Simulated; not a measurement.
# How the atoms sit in WP₂

WP₂, monoclinic, space group C2/m (No. 12), a = 8.470 Å, b = 3.180 Å, c = 7.464 Å and β = 119.3°. This is the relaxed structure, by r²SCAN with rVV10 dispersion.

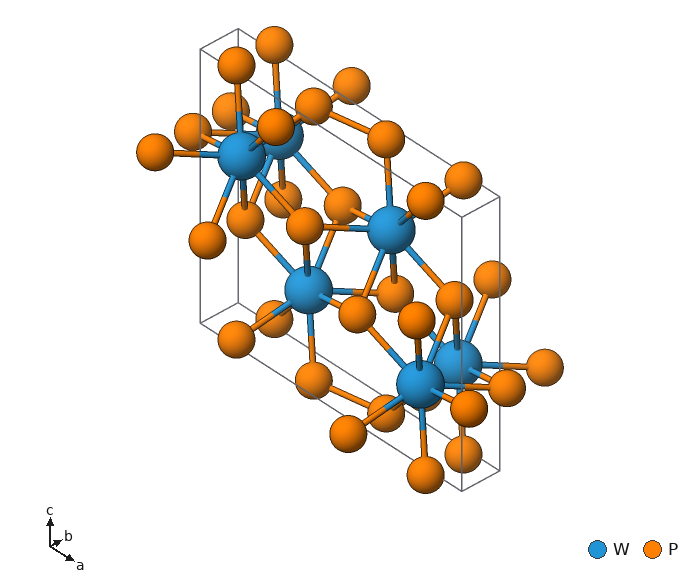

Thin lines mark the conventional cell. Atoms beyond the cell are drawn where they complete the neighbours of those inside.

Around each W lie eight P, six at 2.46–2.54 Å and two at 2.62 Å. The bonds link all atoms into one three-dimensional net.

The conventional cell holds 4 formula units in 175.3 Å³, which makes a density of 9.31 g/cm³.

Measured cost: 70 s on 4 threads of Intel Xeon Platinum 8559C (Emerald Rapids), shared host (cell relaxation, r2SCAN+rVV10, P2W, 6 atoms, k-mesh 10×10×6, cutoff 500 eV).
